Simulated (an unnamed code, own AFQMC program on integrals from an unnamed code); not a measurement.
# FeGe (singlet): quantum Monte Carlo beside coupled cluster at distance Fe1–Ge2 = 2.522 Å, def2-SVP

How near does AFQMC come to the top of the ladder for FeGe (singlet)?

Computed with the unnamed code, Gaussian basis, and an in-house AFQMC program on its integrals; all values are calculated. Level: def2-SVP, frozen cores.

The runs, in order: PBE (unrestricted); r2SCAN (unrestricted); PBE0 (unrestricted); B3LYP (unrestricted); B2PLYP (unrestricted); CCSD(T) on RHF; Phaseless AFQMC, single-determinant trial on RHF; Free-projection AFQMC, CISD trial on RHF; UHF; CCSD(T) on UHF; Phaseless AFQMC, CISD trial on UHF; Phaseless AFQMC, single-determinant trial on UHF; Free-projection AFQMC, CISD trial on UHF; Phaseless AFQMC, single-determinant trial on UHF; Free-projection AFQMC, single-determinant trial on UHF.

29 further runs of the same task are left out: 1 for a known fault of the program, 28 that didn't finish.

## Step 1: What is computed

The geometry derives from a PBE0/def2-TZVP stationary point (not a proven minimum). One bond is set to the value named and the two fragments are kept rigid. No spin-orbit coupling is included. The filled d shell of Ge may be among the frozen orbitals whatever the setting's name suggests; the logs give the count.

2 atoms, charge 0, spin multiplicity 1.

Atoms are counted from 1 here; the program's logs count them from 0.

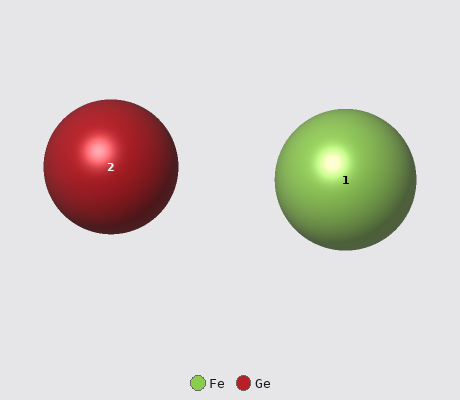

The geometry (iron green, germanium red); atoms are numbered from 1 in the order of the file.

Geometry (Å):

```mol
FeGe
  3D, bonds by distance, orders not assigned

  2  0  0  0  0  0  0  0  0  0999 V2000
    0.0000    0.0000    0.0000 Fe  0  0
    0.0000    0.0000    2.5220 Ge  0  0
M  END
```

## Step 2: PBE (unrestricted)

File in.yaml:

```yaml
crystal:
  periodic: [false, false, false]
  atoms:
    - {symbol: Fe, position_ang: [0.000000, 0.000000, 0.000000]}
    - {symbol: Ge, position_ang: [0.000000, 0.000000, 2.522000]}
basis:
  gaussian: {orbitals: def2-SVP}
magnetization: {spin_polarized: true, initial_magnetization: 0}
hamiltonian: {xc: {name: PBE}}
output: {orbitals: {seedname: orbitals}}
```

The run is started by

```bash
$ dft run in.yaml --threads 1 --pin off --events-out ev --progress --plain --max-ram 1382MiB
```

The program printed:

```text
Functional definition: PBE
  name "PBE"
  cite "Perdew, Burke & Ernzerhof, Phys. Rev. Lett. 77, 3865 (1996) doi:10.1103/PhysRevLett.77.3865"
  parent pbe
  parameter kappa = 0.804
  parameter beta = 0.06672455060314922
  exchange = pbe_x(kappa = kappa, mu = beta*pi^2/3)
  correlation = pbe_c(beta = beta)
731 factors; their error is unknown
mean field evaluation 1: about -90773.5915 eV, gradient 1.5e2 eV
mean field evaluation 2: about -89432.0494 eV, gradient 6.8e2 eV
mean field evaluation 4: about -90869.0653 eV, gradient 2.7e1 eV
mean field evaluation 8: about -90869.0658 eV, gradient 2.7e1 eV
mean field evaluation 16: about -90874.3769 eV, gradient 3.1e-1 eV
mean field evaluation 32: about -90875.7023 eV, gradient 1.8e-2 eV
mean field evaluation 64: about -90875.1062 eV, gradient 2.8e0 eV
mean field evaluation 96: about -90875.4547 eV, gradient 5.0e0 eV
mean field evaluation 128: about -90870.6792 eV, gradient 1.8e1 eV
mean field evaluation 160: about -90875.2875 eV, gradient 7.0e-1 eV
mean field evaluation 192: about -90874.6855 eV, gradient 6.4e0 eV
mean field evaluation 224: about -90875.6397 eV, gradient 2.4e0 eV
mean field evaluation 256: about -90875.6325 eV, gradient 7.5e-1 eV
mean field evaluation 288: about -90875.5295 eV, gradient 5.5e0 eV
mean field evaluation 320: about -90875.6825 eV, gradient 8.2e-1 eV
mean field evaluation 352: about -90875.0770 eV, gradient 4.4e0 eV
mean field evaluation 384: about -90875.6508 eV, gradient 1.4e-1 eV
mean field -90875.70238983 eV, -3339.6204650629 hartree, gradient 2.8e-6 eV, S^2 2.189358; 20 other end points of the search recorded, 0 dependent functions left out
reference -90875.70242412 eV, -3339.6204663231 hartree; 29, 29 occupied and 34, 34 virtual orbitals, 731 factors
Total energy: -90875.70242412 eV, -3339.6204663231 hartree
```

Run time: 58 s. Hardware: 1 thread of Arm Neoverse V1, shared host.

From the report: ⟨S²⟩ of the determinant 2.189 (pure singlet: 0.00). The determinant is far from a pure spin state, so its energy mixes those of several spin states (harmless only where they are near-degenerate, as at dissociation).

## Step 3: r2SCAN (unrestricted)

Changes to in.yaml since step 2:

```diff
@@ -8,3 +8,2 @@
 magnetization: {spin_polarized: true, initial_magnetization: 0}
-hamiltonian: {xc: {name: PBE}}
-output: {orbitals: {seedname: orbitals}}
+hamiltonian: {xc: {name: r2SCAN}}
```

Launched as before.

The program printed, cut to the lines that bear on the results:

```text
Functional definition: r2SCAN
  name "r2SCAN"
  cite "Furness, Kaplan, Ning, Perdew & Sun, J. Phys. Chem. Lett. 11, 8208 (2020) doi:10.1021/acs.jpclett.0c02405"
  cite "Furness, Kaplan, Ning, Perdew & Sun, J. Phys. Chem. Lett. 11, 9248 (2020) doi:10.1021/acs.jpclett.0c03077"
  parent r2scan
[...]
731 factors; their error is unknown
[...]
mean field -90889.96218177 eV, -3340.1445027510 hartree, gradient 1.1e-6 eV, S^2 3.027529; 25 other end points of the search recorded, 0 dependent functions left out
reference -90889.96220690 eV, -3340.1445036746 hartree; 29, 29 occupied and 34, 34 virtual orbitals, 731 factors
Total energy: -90889.96220690 eV, -3340.1445036746 hartree
```

It took 3.4 min on 1 thread of Arm Neoverse V1, shared host.

From the report: ⟨S²⟩ of the determinant 3.028 (pure singlet: 0.00). The determinant is far from a pure spin state, so its energy mixes those of several spin states (harmless only where they are near-degenerate, as at dissociation).

## Step 4: PBE0 (unrestricted)

Changes to in.yaml since step 3:

```diff
@@ -8,2 +8,3 @@
 magnetization: {spin_polarized: true, initial_magnetization: 0}
-hamiltonian: {xc: {name: r2SCAN}}
+hamiltonian: {xc: {name: PBE0}}
+output: {orbitals: {seedname: orbitals}}
```

Same command.

The program printed, cut to the lines that bear on the results:

```text
Functional definition: PBE0
  name "PBE0"
  cite "Adamo & Barone, J. Chem. Phys. 110, 6158 (1999) doi:10.1063/1.478522"
  cite "Perdew, Burke & Ernzerhof, Phys. Rev. Lett. 77, 3865 (1996) doi:10.1103/PhysRevLett.77.3865"
  parent pbe
[...]
651 factors; integrals over basis functions are off by at most 8.0e-4 eV
[...]
mean field -90877.34784424 eV, -3339.6809343972 hartree, gradient 1.3e-5 eV, S^2 3.129006; 26 other end points of the search recorded, 0 dependent functions left out
reference -90877.34787304 eV, -3339.6809354555 hartree; 29, 29 occupied and 34, 34 virtual orbitals, 651 factors
Total energy: -90877.34787304 eV, -3339.6809354555 hartree
```

Wall time 1.9 min (1 thread of Arm Neoverse V1, shared host).

From the report: ⟨S²⟩ of the determinant 3.129 (pure singlet: 0.00). The determinant is far from a pure spin state, so its energy mixes those of several spin states (harmless only where they are near-degenerate, as at dissociation).

## Step 5: B3LYP (unrestricted)

Changes to in.yaml since step 4:

```diff
@@ -8,3 +8,2 @@
 magnetization: {spin_polarized: true, initial_magnetization: 0}
-hamiltonian: {xc: {name: PBE0}}
-output: {orbitals: {seedname: orbitals}}
+hamiltonian: {xc: {name: B3LYP}}
```

Launched as before.

The program printed, cut to the lines that bear on the results:

```text
Functional definition: B3LYP
  name "B3LYP"
  cite "Stephens, Devlin, Chabalowski & Frisch, J. Phys. Chem. 98, 11623 (1994) doi:10.1021/j100096a001"
  cite "Becke, Phys. Rev. A 38, 3098 (1988) doi:10.1103/PhysRevA.38.3098"
  cite "Lee, Yang & Parr, Phys. Rev. B 37, 785 (1988) doi:10.1103/PhysRevB.37.785"
  cite "Vosko, Wilk & Nusair, Can. J. Phys. 58, 1200 (1980) doi:10.1139/p80-159"
[...]
651 factors; integrals over basis functions are off by at most 8.0e-4 eV
[...]
mean field -90892.67149870 eV, -3340.2440683119 hartree, gradient 4.2e-6 eV, S^2 3.024114; 12 other end points of the search recorded, 0 dependent functions left out
reference -90892.67168465 eV, -3340.2440751454 hartree; 29, 29 occupied and 34, 34 virtual orbitals, 651 factors
Total energy: -90892.67168465 eV, -3340.2440751454 hartree
```

Wall time 60 s (1 thread of Arm Neoverse V1, shared host).

From the report: ⟨S²⟩ of the determinant 3.024 (pure singlet: 0.00). The determinant is far from a pure spin state, so its energy mixes those of several spin states (harmless only where they are near-degenerate, as at dissociation).

## Step 6: B2PLYP (unrestricted)

Changes to in.yaml since step 5:

```diff
@@ -8,2 +8,3 @@
 magnetization: {spin_polarized: true, initial_magnetization: 0}
-hamiltonian: {xc: {name: B3LYP}}
+hamiltonian: {xc: {name: B2PLYP}}
+correlation: {electrons: outside_noble_gas}
```

The command is unchanged.

The program printed, cut to the lines that bear on the results:

```text
Functional definition: B2PLYP
  name "B2PLYP"
  cite "Grimme, J. Chem. Phys. 124, 034108 (2006) doi:10.1063/1.2148954"
  cite "Becke, Phys. Rev. A 38, 3098 (1988) doi:10.1103/PhysRevA.38.3098"
  cite "Lee, Yang & Parr, Phys. Rev. B 37, 785 (1988) doi:10.1103/PhysRevB.37.785"
[...]
651 factors; integrals over basis functions are off by at most 8.0e-4 eV
[...]
mean field -90869.06948740 eV, -3339.3767103943 hartree, gradient 7.1e-6 eV, S^2 3.485678; 27 other end points of the search recorded, 0 dependent functions left out
23 core orbitals not correlated: weight in the atoms' cores, before any rotation towards them, 1.000 or more for the frozen orbitals, at most 0.000 for the correlated occupied ones
reference -90869.06960453 eV, -3339.3767146988 hartree; 6, 6 occupied and 34, 34 virtual orbitals, 651 factors
second order -6.61070274 eV of doubles, -0.00000000 eV of singles
Total energy: -90870.85449427 eV, -3339.4423081869 hartree
```

Wall time 2.9 min (1 thread of Arm Neoverse V1, shared host); peak memory 0.25 GiB.

From the report: ⟨S²⟩ of the determinant 3.486 (pure singlet: 0.00). The determinant is far from a pure spin state, so its energy mixes those of several spin states (harmless only where they are near-degenerate, as at dissociation).

## Step 7: CCSD(T) on RHF

File in.yaml:

```yaml
crystal:
  periodic: [false, false, false]
  atoms:
    - {symbol: Fe, position_ang: [0.000000, 0.000000, 0.000000]}
    - {symbol: Ge, position_ang: [0.000000, 0.000000, 2.522000]}
basis:
  gaussian: {orbitals: def2-SVP}
magnetization: {spin_polarized: false}
correlation: {method: ccsd_t, electrons: outside_noble_gas, hamiltonian_folder: ham}
```

Same command.

The program printed, cut to the lines that bear on the results:

```text
Functional definition: HF
  name "HF"
  cite "Fock, Z. Phys. 61, 126 (1930) doi:10.1007/BF01340294"
  parent pbe
[...]
651 factors; integrals over basis functions are off by at most 8.0e-4 eV
[...]
mean field -90806.89993506 eV, -3337.0920214860 hartree, gradient 2.7e-6 eV, S^2 0.000000; 27 other end points of the search recorded, 0 dependent functions left out; unrestricted orbitals would lower it
[...]
determinant -90806.89993506 eV, -3337.0920214860 hartree, with singles and doubles -90814.01170124 eV, -3337.3533740726 hartree
determinant -90806.54523642 eV, -3337.0789865512 hartree, with singles and doubles -90813.01167500 eV, -3337.3166237860 hartree
determinant -90806.54348245 eV, -3337.0789220941 hartree, with singles and doubles -90813.00833156 eV, -3337.3165009169 hartree
determinant -90806.46243691 eV, -3337.0759437254 hartree, with singles and doubles -90812.84259013 eV, -3337.3104100316 hartree
[...]
determinant -90805.01454109 eV, -3337.0227345355 hartree, with singles and doubles -90811.41917338 eV, -3337.2581004311 hartree
determinant -90798.14673786 eV, -3336.7703474219 hartree, with singles and doubles -90811.89624765 eV, -3337.2756325870 hartree
unrestricted determinant -90812.75234806 eV, -3337.3070936967 hartree, S^2 3.9176
23 core orbitals not correlated: weight in the atoms' cores, before any rotation towards them, 1.000 or more for the frozen orbitals, at most 0.000 for the correlated occupied ones
reference -90806.89993506 eV, -3337.0920214860 hartree; 6, 6 occupied and 34, 34 virtual orbitals, 651 factors
second order -5.52571638 eV of doubles, -0.00000000 eV of singles
cycle   1  -7.13096489 eV  change   -1.9e-2 eV  update   6.8e-2
[...]
cycle  53  -8.49158612 eV  change   -9.5e-7 eV  update   2.5e-6
perturbative correction -4.97674849 eV, -0.1828921337 hartree
WARN: the results are in doubt because among natural orbitals the method converges to other amplitudes
Total energy: -90820.36826967 eV, -3337.5869736537 hartree
In doubt: among natural orbitals the method converges to other amplitudes
```

Run time: 90 s. Hardware: 1 thread of Arm Neoverse V1, shared host.

From the report: correlation -13.4683 eV; T1 0.312; largest double amplitude 0.42. The program marks this result as in doubt; its last lines say why.

This run also writes the integrals to the folder ham.

## Step 8: Phaseless AFQMC, single-determinant trial on RHF

It reads the integrals that the CCSD(T) run on this determinant wrote.

The run is started by

```bash
$ afqmc ham --method phaseless --trial hf --walkers 120 --populations 1 --least-time 40 --time-step 0.005 --steps-per-block 20 --equilibration-blocks 160 --max-blocks 600 --target-error 0.00126 --factor-cut 1e-05 --seed 9080 --taylor-order 6
```

The program printed:

```text
orbitals 40  electrons 6 6  factors 349 of 651
reference energy -3337.09202149 Eh
CCSD correlation -0.31205970 Eh in 138 cycles, weight of the determinant in the CISD state 0.1202
energy of the start -3337.092021 Eh
 block  time / (1/Eh)  mean weight  energy / Eh
     1     0.100  1.0017  -3337.153341
     2     0.200  1.0013  -3337.179406
     3     0.300  1.0028  -3337.206626
     4     0.400  1.0015  -3337.219926
     5     0.500  1.0020  -3337.227109
     6     0.600  1.0009  -3337.244794
     7     0.700  0.9997  -3337.255164
     8     0.800  0.9991  -3337.257254
     9     0.900  1.0012  -3337.265753
    10     1.000  1.0021  -3337.275087
    20     2.000  0.9993  -3337.296210
    39     3.900  0.9999  -3337.322750
    58     5.800  1.0005  -3337.372631
    77     7.700  0.9991  -3337.334967
    96     9.600  1.0013  -3337.385976
   115    11.500  0.9987  -3337.378951
   134    13.400  1.0028  -3337.377960
   153    15.300  1.0006  -3337.388747
   172    17.200  1.0016  -3337.418866
   191    19.100  1.0023  -3337.392032
   210    21.000  0.9997  -3337.409796
   229    22.900  1.0002  -3337.390886
   248    24.800  0.9990  -3337.390351
   267    26.700  1.0016  -3337.384023
   286    28.600  1.0011  -3337.435822
   305    30.500  1.0029  -3337.451383
   324    32.400  1.0026  -3337.455075
   343    34.300  1.0033  -3337.435548
   362    36.200  0.9943  -3337.468005
   381    38.100  1.0016  -3337.426827
   400    40.000  1.0008  -3337.382769
   419    41.900  1.0031  -3337.404106
   438    43.800  1.0000  -3337.399734
   457    45.700  1.0030  -3337.420294
   476    47.600  0.9993  -3337.390513
   495    49.500  0.9957  -3337.360997
   514    51.400  1.0019  -3337.347443
   533    53.300  1.0005  -3337.425697
   552    55.200  0.9969  -3337.369018
   571    57.100  0.9947  -3337.396876
   590    59.000  1.0020  -3337.429868
   609    60.900  1.0012  -3337.431810
   628    62.800  1.0022  -3337.405609
   647    64.700  1.0020  -3337.429804
   666    66.600  1.0028  -3337.392600
   685    68.500  1.0024  -3337.437843
   704    70.400  1.0027  -3337.459311
   723    72.300  1.0014  -3337.380324
   742    74.200  0.9981  -3337.461320
blocks merged  error / Eh  count
     1  0.001480  600
     2  0.001876  300
     4  0.002351  150
     8  0.002887  75
    16  0.003438  37
    32  0.003656  18
    64  0.002996  9
energy -3337.405640 +/- 0.003656 Eh
```

Energy -90815.4339 ± 0.0995 eV. Caveats: constraint bias not in the error; error above the target; other amplitudes.

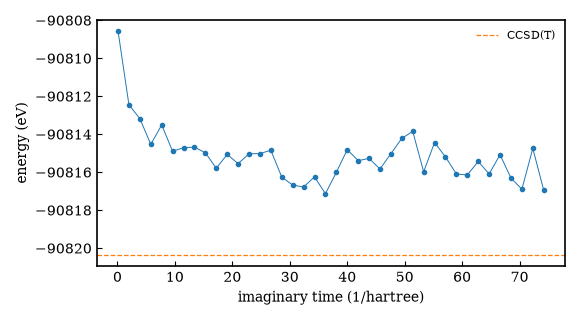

Block energies along the walk.

## Step 9: Free-projection AFQMC, CISD trial on RHF

It reads the integrals that the CCSD(T) run on this determinant wrote.

The run is started by

```bash
$ afqmc ham --method free --trial cisd --walkers 60 --time-step 0.03 --max-blocks 80 --target-error 0.00042 --factor-cut 1e-05 --seed 2911 --times 0,0.21,0.42,0.81,1.2,1.8,2.4,3 --taylor-order 8
```

The program printed:

```text
orbitals 40  electrons 6 6  factors 349 of 651
reference energy -3337.09202149 Eh
CCSD correlation -0.31205970 Eh in 138 cycles, weight of the determinant in the CISD state 0.1202
repeat  energy at the last time / Eh  error
    10  -3337.511192  0.044484
    20  -3337.448241  0.045530
    30  -3337.437501  0.032107
    40  -3337.421836  0.028768
    50  -3337.419624  0.024520
    60  -3337.415798  0.020830
    70  -3337.424267  0.019009
    80  -3337.422853  0.017103
time / (1/Eh)  energy / Eh  error  mean overlap
  0.00  -3337.398702  0.005985  8.2371
  0.21  -3337.403033  0.004683  8.2913
  0.42  -3337.410190  0.004499  8.2002
  0.81  -3337.419066  0.005460  8.1801
  1.20  -3337.433471  0.006276  8.0974
  1.80  -3337.424959  0.009527  8.1222
  2.40  -3337.444439  0.012494  8.0976
  3.00  -3337.422853  0.017103  8.2144
energy -3337.422853 +/- 0.017103 Eh
```

Energy -90815.9023 ± 0.4654 eV. The run doesn't count as converged. Caveats: remainder of the start not in the error; error above the target; other amplitudes.

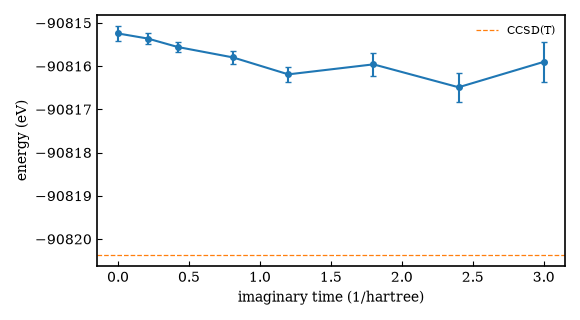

Energy against projection time, with error bars.

## Step 10: UHF

File in.yaml:

```yaml
crystal:
  periodic: [false, false, false]
  atoms:
    - {symbol: Fe, position_ang: [0.000000, 0.000000, 0.000000]}
    - {symbol: Ge, position_ang: [0.000000, 0.000000, 2.522000]}
basis:
  gaussian: {orbitals: def2-SVP}
magnetization: {spin_polarized: true, initial_magnetization: 0}
hamiltonian: {xc: hf}
output: {orbitals: {seedname: orbitals}}
```

The run is started by

```bash
$ dft run in.yaml --threads 1 --pin off --events-out ev --progress --plain --max-ram 1382MiB
```

The program printed, cut to the lines that bear on the results:

```text
Functional definition: HF
  name "HF"
  cite "Fock, Z. Phys. 61, 126 (1930) doi:10.1007/BF01340294"
  parent pbe
[...]
651 factors; integrals over basis functions are off by at most 8.0e-4 eV
[...]
mean field -90812.75234806 eV, -3337.3070936967 hartree, gradient 1.4e-6 eV, S^2 3.917625; 20 other end points of the search recorded, 0 dependent functions left out
reference -90812.75234806 eV, -3337.3070936967 hartree; 29, 29 occupied and 34, 34 virtual orbitals, 651 factors
Total energy: -90812.75234806 eV, -3337.3070936967 hartree
```

Run time: 55 s. Hardware: 1 thread of Arm Neoverse V1, shared host.

From the report: ⟨S²⟩ of the determinant 3.918 (pure singlet: 0.00). The determinant is far from a pure spin state, so its energy mixes those of several spin states (harmless only where they are near-degenerate, as at dissociation).

## Step 11: CCSD(T) on UHF

Changes to in.yaml since step 10:

```diff
@@ -8,3 +8,2 @@
 magnetization: {spin_polarized: true, initial_magnetization: 0}
-hamiltonian: {xc: hf}
-output: {orbitals: {seedname: orbitals}}
+correlation: {method: ccsd_t, electrons: outside_noble_gas, hamiltonian_folder: ham}
```

The command is unchanged.

The program printed, cut to the lines that bear on the results:

```text
Functional definition: HF
  name "HF"
  cite "Fock, Z. Phys. 61, 126 (1930) doi:10.1007/BF01340294"
  parent pbe
[...]
651 factors; integrals over basis functions are off by at most 8.0e-4 eV
[...]
mean field -90812.75234806 eV, -3337.3070936967 hartree, gradient 1.4e-6 eV, S^2 3.917625; 50 other end points of the search recorded, 0 dependent functions left out
determinant -90812.75234806 eV, -3337.3070936967 hartree, with singles and doubles -90817.62065757 eV, -3337.4860007714 hartree
determinant -90812.58853432 eV, -3337.3010736531 hartree, with singles and doubles -90817.34243046 eV, -3337.4757761136 hartree
determinant -90812.51811883 eV, -3337.2984859314 hartree, with singles and doubles -90817.14214293 eV, -3337.4684156829 hartree
determinant -90811.44743152 eV, -3337.2591388985 hartree, with singles and doubles -90816.97274760 eV, -3337.4621905193 hartree
[...]
determinant -90809.29470683 eV, -3337.1800277252 hartree, with no singles and doubles
determinant -90806.89993506 eV, -3337.0920214860 hartree, with singles and doubles -90815.39150624 eV, -3337.4040809711 hartree
determinant -90798.14673786 eV, -3336.7703474219 hartree, with singles and doubles -90813.43722540 eV, -3337.3322624748 hartree
[...]
23 core orbitals not correlated: weight in the atoms' cores, before any rotation towards them, 0.999 or more for the frozen orbitals, at most 0.000 for the correlated occupied ones
reference -90810.96754833 eV, -3337.2415035165 hartree; 6, 6 occupied and 34, 34 virtual orbitals, 651 factors
second order -4.32031078 eV of doubles, -0.00000000 eV of singles
cycle   1  -6.66559216 eV  change   -3.9e-6 eV  update   1.0e-5
[...]
cycle   7  -6.66557288 eV  change    3.9e-6 eV  update   1.8e-6
perturbative correction -0.98123764 eV, -0.0360598182 hartree
WARN: the results are in doubt because among natural orbitals the method converges to other amplitudes
Total energy: -90818.61435885 eV, -3337.5225186198 hartree
In doubt: among natural orbitals the method converges to other amplitudes
```

It took 6.2 min on 1 thread of Arm Neoverse V1, shared host.

From the report: ⟨S²⟩ of the determinant 3.458 (pure singlet: 0.00); correlation -7.6468 eV; T1 0.107; largest double amplitude 0.31. The determinant is far from a pure spin state, so its energy mixes those of several spin states (harmless only where they are near-degenerate, as at dissociation). The program marks this result as in doubt; its last lines say why.

This run also writes the integrals to the folder ham.

(Continued in part 2 of 2.)
